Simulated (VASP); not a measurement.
# Quasi-harmonic expansion of Cu (Copper), part 6 of 6

Wanted: volume, bulk modulus and heat capacity of Cu (Copper) against temperature. The start is a cell from a database of measured crystal structures.

VASP 6.6.1; PBEsol; plane waves and PAW (Cu).

So far. Step 10 (Static energy at fixed volume, volume scale 0.98): Little changed from the start: no atom moved by 0.005 Å and no cell edge by 0.1 %.

### 14. Static energy at fixed volume, volume scale 1.08

System of this step: Cu (Copper). Symmetry: Fm-3m, No. 225, cubic system. Conventional cell: a = 3.657 Å, b = 3.657 Å, c = 3.657 Å, α = 90.00°, β = 90.00°, γ = 90.00°. Nearest to Cu lie 12 Cu at 2.59 Å.

The input, INCAR:

```
SYSTEM = Cu
PREC = Accurate
ENCUT = 400
EDIFF = 1E-08
NELM = 100
ISMEAR = 1
SIGMA = 0.15
LREAL = .FALSE.
ALGO = Normal
GGA = PS
NBANDS = 11
LASPH = .TRUE.
LORBIT = 11
LWAVE = .FALSE.
LCHARG = .FALSE.
KPAR = 16
IBRION = 2
NSW = 30
ISIF = 4
EDIFFG = -0.002
```

The input, POSCAR:

```
Cu
1.0
    0.0000000000      1.8283193438      1.8283193438
    1.8283193438      0.0000000000      1.8283193438
    1.8283193438      1.8283193438      0.0000000000
Cu
1
Direct
    0.0000000000      0.0000000000      0.0000000000
```

The input, KPOINTS:

```
Automatic mesh
0
Gamma
16 16 16
0 0 0
```

The projector-augmented-wave data sets are Cu (PBE family, release 64).

Started as:

```bash
$ mpirun -np 16 vasp_std
```

The program printed:

```text
[... set-up lines as in an earlier step ...]
 entering main loop
       N       E                     dE             d eps       ncg     rms          rms(c)
DAV:   1     0.357721877978E+02    0.35772E+02   -0.46504E+03  3438   0.136E+03
DAV:   2    -0.448717713293E+01   -0.40259E+02   -0.37567E+02  3256   0.184E+02
DAV:   3    -0.533757543474E+01   -0.85040E+00   -0.84522E+00  3653   0.339E+01
DAV:   4    -0.534306830852E+01   -0.54929E-02   -0.54919E-02  3592   0.239E+00
[...]
DAV:  12    -0.428104355007E+01    0.49978E-07   -0.45005E-08  2685   0.397E-03    0.834E-05
DAV:  13    -0.428104357093E+01   -0.20860E-07   -0.15261E-09  2039   0.475E-04    0.132E-05
DAV:  14    -0.428104357256E+01   -0.16305E-08   -0.20975E-10  1838   0.192E-04
   1 F= -.42810436E+01 E0= -.42810146E+01  d E =-.428104E+01
[...]
reached required accuracy - stopping structural energy minimisation
```

Elapsed: 1.8 s, on 16 MPI ranks of AMD EPYC 9R45, shared host; peak memory 1.5 GiB.

OUTCAR, selected parts (step 14):

```text
  Total       -0.8192140     -0.8192140     -0.8192140      0.0000000      0.0000000     -0.0000000
  in kB     -107.3796033   -107.3796033   -107.3796033      0.0000000      0.0000000     -0.0000000
  external PRESSURE =    -107.3796033 kB  Pullay stress =       0.0000000 kB

 POSITION                                       TOTAL-FORCE (eV/Angst)
 -----------------------------------------------------------------------------------
      0.00000      0.00000      0.00000        -0.000000     -0.000000      0.000000
 -----------------------------------------------------------------------------------
    total drift:                                0.000000     -0.000000      0.000000

  FREE ENERGIE OF THE ION-ELECTRON SYSTEM (eV)
  ---------------------------------------------------
  free  energy   TOTEN  =        -4.2810435726 eV

  energy  without entropy=       -4.2809565974  energy(sigma->0) =       -4.28101458

[... 2 parts as in an earlier step ...]

[... 2 further parts left out ...]
[key lines of the parts left out:]
E-fermi :   6.9223
```

### 15. Side by side

Times are for 16 MPI ranks of AMD EPYC 9R45, shared host. The runs compared:

```tsv
no.	volume scale	energy at zero smearing (eV)	pressure (GPa)	time	memory (GiB)
1	0.98	-4.305	3.515	1.6 s	1.4
2	1	-4.309	-0.04901	1.4 s	1.4
3	1.02	-4.308	-3.218	2 s	1.6
4	1.04	-4.303	-6.034	1.8 s	1.6
5	1.06	-4.293	-8.527	1.8 s	1.6
6	1.08	-4.281	-10.74	1.8 s	1.5
```

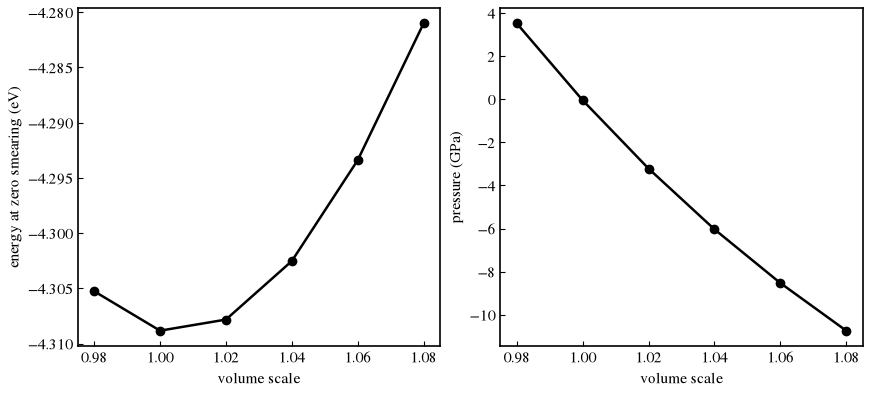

The series as plots.

### 16. Force constants in the supercell, volume scale 1.08

System of this step: Cu (Copper). The cell holds 64 atoms: 64 Cu. Cell: a = 10.343 Å, b = 10.343 Å, c = 10.343 Å, α = 60.0°, β = 60.0°, γ = 60.0°. It derives from Cu (Copper), repeated 4×4×4.

The input, INCAR:

```
SYSTEM = Cu
PREC = Accurate
ENCUT = 400
EDIFF = 1E-07
NELM = 100
ISMEAR = 1
SIGMA = 0.15
LREAL = Auto
ALGO = Normal
GGA = PS
LASPH = .TRUE.
LWAVE = .FALSE.
LCHARG = .FALSE.
KPAR = 16
IBRION = 6
NSW = 1
NFREE = 2
POTIM = 0.015
ISIF = 0
ADDGRID = .TRUE.
```

The input, POSCAR:

```
Cu
1.0
    0.0000000000      7.3132773752      7.3132773752
    7.3132773752      0.0000000000      7.3132773752
    7.3132773752      7.3132773752      0.0000000000
Cu
64
Direct
    0.0000000000      0.0000000000      0.0000000000
    0.0000000000      0.0000000000      0.2500000000
    0.0000000000      0.0000000000      0.5000000000
    0.0000000000      0.0000000000      0.7500000000
    0.0000000000      0.2500000000      0.0000000000
    0.0000000000      0.2500000000      0.2500000000
    0.0000000000      0.2500000000      0.5000000000
    0.0000000000      0.2500000000      0.7500000000
    0.0000000000      0.5000000000      0.0000000000
    0.0000000000      0.5000000000      0.2500000000
    0.0000000000      0.5000000000      0.5000000000
    0.0000000000      0.5000000000      0.7500000000
    0.0000000000      0.7500000000      0.0000000000
    0.0000000000      0.7500000000      0.2500000000
    0.0000000000      0.7500000000      0.5000000000
    0.0000000000      0.7500000000      0.7500000000
    0.2500000000      0.0000000000      0.0000000000
    0.2500000000      0.0000000000      0.2500000000
    0.2500000000      0.0000000000      0.5000000000
    0.2500000000      0.0000000000      0.7500000000
    0.2500000000      0.2500000000      0.0000000000
    0.2500000000      0.2500000000      0.2500000000
    0.2500000000      0.2500000000      0.5000000000
    0.2500000000      0.2500000000      0.7500000000
    0.2500000000      0.5000000000      0.0000000000
    0.2500000000      0.5000000000      0.2500000000
    0.2500000000      0.5000000000      0.5000000000
    0.2500000000      0.5000000000      0.7500000000
    0.2500000000      0.7500000000      0.0000000000
    0.2500000000      0.7500000000      0.2500000000
    0.2500000000      0.7500000000      0.5000000000
    0.2500000000      0.7500000000      0.7500000000
    0.5000000000      0.0000000000      0.0000000000
    0.5000000000      0.0000000000      0.2500000000
    0.5000000000      0.0000000000      0.5000000000
    0.5000000000      0.0000000000      0.7500000000
    0.5000000000      0.2500000000      0.0000000000
    0.5000000000      0.2500000000      0.2500000000
    0.5000000000      0.2500000000      0.5000000000
    0.5000000000      0.2500000000      0.7500000000
    0.5000000000      0.5000000000      0.0000000000
    0.5000000000      0.5000000000      0.2500000000
    0.5000000000      0.5000000000      0.5000000000
    0.5000000000      0.5000000000      0.7500000000
    0.5000000000      0.7500000000      0.0000000000
    0.5000000000      0.7500000000      0.2500000000
    0.5000000000      0.7500000000      0.5000000000
    0.5000000000      0.7500000000      0.7500000000
    0.7500000000      0.0000000000      0.0000000000
    0.7500000000      0.0000000000      0.2500000000
    0.7500000000      0.0000000000      0.5000000000
    0.7500000000      0.0000000000      0.7500000000
    0.7500000000      0.2500000000      0.0000000000
    0.7500000000      0.2500000000      0.2500000000
    0.7500000000      0.2500000000      0.5000000000
    0.7500000000      0.2500000000      0.7500000000
    0.7500000000      0.5000000000      0.0000000000
    0.7500000000      0.5000000000      0.2500000000
    0.7500000000      0.5000000000      0.5000000000
    0.7500000000      0.5000000000      0.7500000000
    0.7500000000      0.7500000000      0.0000000000
    0.7500000000      0.7500000000      0.2500000000
    0.7500000000      0.7500000000      0.5000000000
    0.7500000000      0.7500000000      0.7500000000
```

The input, KPOINTS:

```
Automatic mesh
0
Gamma
4 4 4
0 0 0
```

Started as:

```bash
$ mpirun -np 16 vasp_std
```

The program printed:

```text
[... set-up lines as in an earlier step ...]
 entering main loop
       N       E                     dE             d eps       ncg     rms          rms(c)
DAV:   1     0.735431965026E+04    0.73543E+04   -0.22764E+05  6752   0.245E+03
DAV:   2     0.113494197739E+04   -0.62194E+04   -0.60240E+04  6752   0.584E+02
DAV:   3    -0.215967606073E+03   -0.13509E+04   -0.12555E+04  6752   0.283E+02
DAV:   4    -0.338744163915E+03   -0.12278E+03   -0.11371E+03  7120   0.114E+02
[...]
DAV:  15    -0.274023367617E+03    0.12918E-06   -0.28481E-08  3680   0.801E-04    0.347E-04
DAV:  16    -0.274023367441E+03    0.17689E-06   -0.11667E-08  3664   0.321E-04    0.124E-05
DAV:  17    -0.274023367454E+03   -0.12980E-07   -0.37585E-09  3640   0.224E-04
   1 F= -.27402337E+03 E0= -.27402151E+03  d E =-.556909E-02
 Found     1 degrees of freedom:
 Finite differences POTIM= 0.01500 DOF=   1
[...]
N       E                     dE             d eps       ncg     rms          rms(c)
DAV:   1    -0.274020906064E+03    0.24614E-02   -0.12747E+00 11246   0.179E+00    0.688E-02
[...]
DAV:   9    -0.274022757123E+03    0.10780E-06   -0.96397E-07 14544   0.793E-03    0.122E-03
DAV:  10    -0.274022757082E+03    0.41618E-07   -0.10984E-07  6474   0.390E-03
   2 F= -.27402276E+03 E0= -.27402090E+03  d E =-.557041E-02
 Finite differences progress:
  Degree of freedom:   1/  1
  Displacement:        1/  2
  Total:               1/  2
[...]
N       E                     dE             d eps       ncg     rms          rms(c)
DAV:   1    -0.274015768947E+03    0.69882E-02   -0.44408E+00 11228   0.329E+00    0.144E-01
DAV:   2    -0.274023342948E+03   -0.75740E-02   -0.79291E-02 16696   0.102E+00    0.200E-01
DAV:   3    -0.274023134701E+03    0.20825E-03   -0.32396E-03 11672   0.545E-01    0.122E-01
DAV:   4    -0.274023005199E+03    0.12950E-03   -0.57455E-04 11856   0.136E-01    0.101E-01
[...]
DAV:   8    -0.274022757944E+03    0.87135E-06   -0.84741E-06 11920   0.274E-02    0.748E-03
DAV:   9    -0.274022757159E+03    0.78490E-06   -0.47846E-06 18576   0.172E-02    0.227E-03
DAV:  10    -0.274022757081E+03    0.77998E-07   -0.62037E-07 11688   0.771E-03
   3 F= -.27402276E+03 E0= -.27402090E+03  d E =-.557010E-02
 Finite differences progress:
  Degree of freedom:   1/  1
  Displacement:        2/  2
  Total:               2/  2
```

It took 18 min on 16 MPI ranks; peak memory 53 GiB; 4.9 h of CPU time.

Parts of OUTCAR (step 16):

```text
 POSITION                                       TOTAL-FORCE (eV/Angst)
 -----------------------------------------------------------------------------------
     -0.01500      0.00000      0.00000         0.081795      0.000000      0.000000
      1.82832      1.82832      0.00000        -0.009569     -0.010306      0.000000
      3.65664      3.65664      0.00000         0.000012     -0.000058      0.000000
      5.48496      5.48496      0.00000        -0.010090     -0.011005      0.000000
      1.82832      0.00000      1.82832        -0.009569      0.000000     -0.010306
      3.65664      1.82832      1.82832        -0.000534     -0.000299     -0.000299
      5.48496      3.65664      1.82832        -0.000200     -0.000315      0.000161
      7.31328      5.48496      1.82832         0.000825      0.000024     -0.000024
      3.65664      0.00000      3.65664         0.000012      0.000000     -0.000058
      5.48496      1.82832      3.65664        -0.000200      0.000161     -0.000315
      7.31328      3.65664      3.65664        -0.000028      0.000000      0.000000
      9.14160      5.48496      3.65664        -0.000208      0.000173     -0.000283
      5.48496      0.00000      5.48496        -0.010090      0.000000     -0.011005
      7.31328      1.82832      5.48496         0.000825     -0.000024      0.000024
[...]
-----------------------------------------------------------------------------------
    total drift:                                0.000360     -0.000000     -0.000000

  FREE ENERGIE OF THE ION-ELECTRON SYSTEM (eV)
  ---------------------------------------------------
  free  energy   TOTEN  =      -274.0227570812 eV

  energy  without entropy=     -274.0171869822  energy(sigma->0) =     -274.02090038

[... 1 part as in an earlier step ...]

[... 2 further parts left out ...]
[key lines of the parts left out:]
E-fermi :   6.9222
```

### 17. Comparing the runs

Times are for 16 MPI ranks of AMD EPYC 9R45, shared host. Results by setting:

```tsv
no.	volume scale	free energy 300 (meV/atom)	zero point energy (meV/atom)	highest frequency (cm⁻¹)	time	memory (GiB)
1	0.98	-12.33	33.73	276.0	20 min	50
2	1	-15.57	32.39	263.6	21 min	51
3	1.02	-19.17	30.98	251.2	20 min	51
4	1.04	-22.56	29.69	239.3	20 min	52
5	1.06	-25.84	28.48	228.2	19 min	53
6	1.08	-29.04	27.33	217.3	18 min	53
```

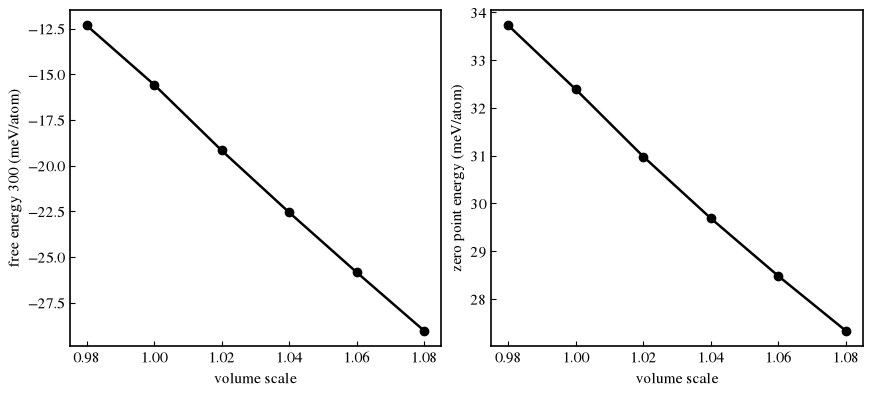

The series as plots.

The runs together. Table of vibrational free energy by temperature; values in meV/atom:

```tsv
temperature (K)	0.98	1	1.02	1.04	1.06	1.08
0	33.7	32.4	31.0	29.7	28.5	27.3
200	14.9	12.6	10.0	7.60	5.28	3.02
400	-47.7	-51.9	-56.6	-61.0	-65.3	-69.5
600	-136	-142	-149	-156	-162	-168
800	-242	-250	-259	-268	-276	-284
1000	-360	-371	-382	-393	-403	-413
1200	-489	-501	-515	-528	-540	-553
```

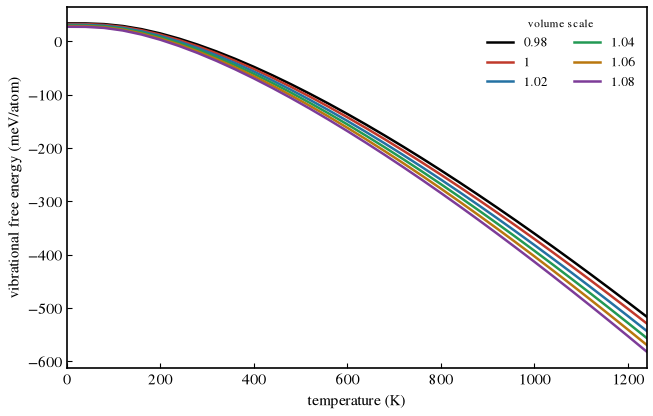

Vibrational free energy against temperature.

### 18. Thermal expansion

This step: quasi-harmonic approximation, PBEsol, no electronic free energy; plane waves and PAW (VASP 6.6.1).

At each temperature the sum of static and vibrational free energy is fitted against volume; its minimum is the volume at that temperature.

No new run; the numbers come from the runs before.

Numbers from this step:

| Property | Result |
| --- | --- |
| volume expansion 300 | 46.31 1e-6/K |
| volume 300 | 11.55 Å³/atom |
| bulk modulus 300 | 153.4 GPa |
| heat capacity p 300 | 24.26 J/K/mol of atoms |
| static volume | 11.38 Å³/atom |

The volume by temperature:

```tsv
temperature (K)	volume (Å³/atom)
0	11.4
60	11.4
120	11.5
180	11.5
240	11.5
280	11.5
340	11.6
400	11.6
460	11.6
520	11.7
580	11.7
640	11.7
700	11.8
740	11.8
800	11.8
860	11.9
920	11.9
980	12.0
```

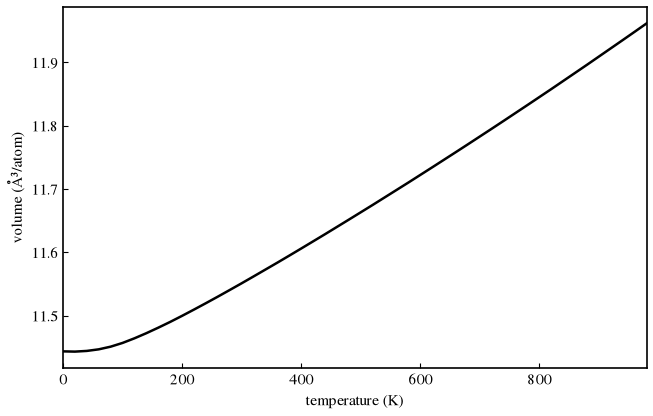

Volume against temperature.

Volume expansion coefficient against temperature:

```tsv
temperature (K)	volume expansion coefficient (1e-6/K)
40	7.80
100	28.7
160	38.9
200	42.3
260	45.1
320	46.8
380	48.0
420	48.7
480	49.6
540	50.3
600	51.1
640	51.5
700	52.2
760	52.9
820	53.5
860	54.0
920	54.6
980	55.2
```

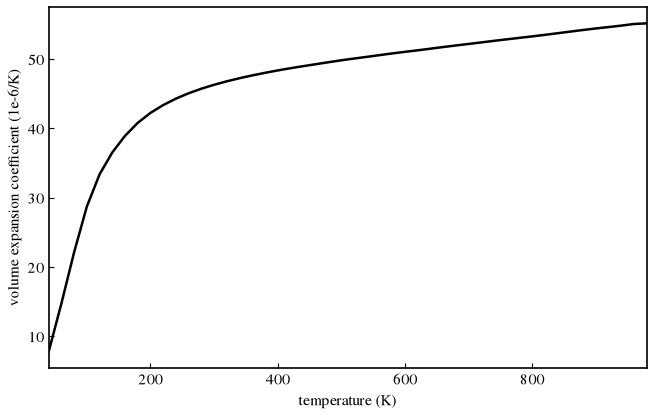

Volume expansion coefficient, plotted against temperature.

Table of isothermal bulk modulus by temperature:

```tsv
temperature (K)	isothermal bulk modulus (GPa)
0	160
60	160
120	159
180	157
240	155
280	154
340	152
400	150
460	149
520	147
580	145
640	143
700	141
740	140
800	138
860	137
920	135
980	133
```

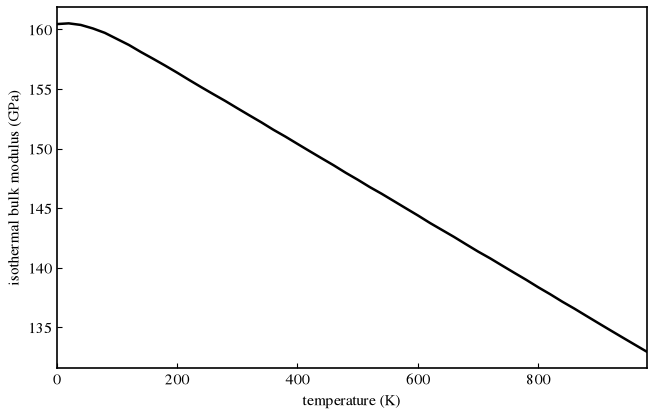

Isothermal bulk modulus against temperature.

The heat capacity by temperature; values in J/K/mol of atoms:

```tsv
temperature (K)	Cp	Cv
0	0	0
60	8.25	8.23
120	17.9	17.8
180	21.6	21.3
240	23.3	22.8
280	24.0	23.4
340	24.7	23.9
400	25.2	24.2
460	25.5	24.4
520	25.8	24.5
580	26.1	24.6
640	26.4	24.7
700	26.6	24.7
740	26.8	24.7
800	27.0	24.8
860	27.2	24.8
920	27.5	24.8
980	27.7	24.8
```

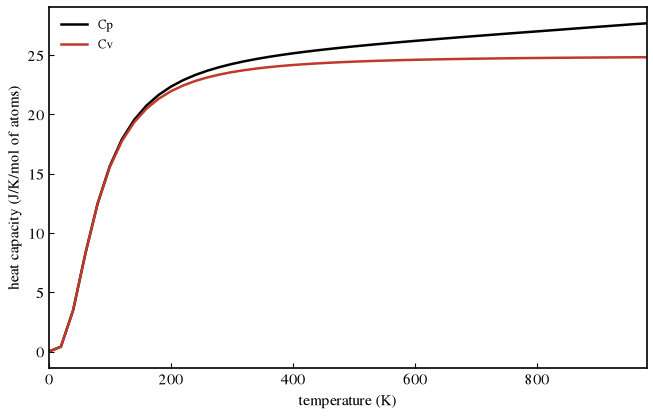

Heat capacity, plotted against temperature.

### 19. Results

```yaml
volume_expansion_at_300_k: 46.3 1e-6/K
volume_at_300_k: 11.6 Å³/atom
bulk_modulus_at_300_k: 153 GPa
heat_capacity_at_constant_pressure_300_k: 24.3 J/K/mol of atoms
```

What this shows: The volume grows by 46.3 millionths per kelvin at 300 K, and lies 1.5 % above the static minimum there. The vibrational free energies scatter by 0.08 meV/atom about their fit near 300 K. A fit linear in ln V would give 46.4 millionths per kelvin and 154 GPa at 300 K, which shows how far the choice of fit matters. Phonon-phonon terms beyond the change with volume and the electrons' free energy are left out, and the supercell is small, so the curves are least sure at high temperature.

[Lines on the potential files, build, host, timing and source positions are cut from VASP's logs without a mark.]

[Logs are printed without paths, hosts, clocks, repeated set-up lines and the standing remarks that a program may print on its own settings, such as how far it seeks lower states.]

[Hosts, paths, dates, database ids (printed as entryN), source tags and the programs' standing remarks are cut or masked in the printed files.]

[In band tables of VASP the shares of atoms and orbitals are scaled to a sum of 1 inside the atoms' spheres.]
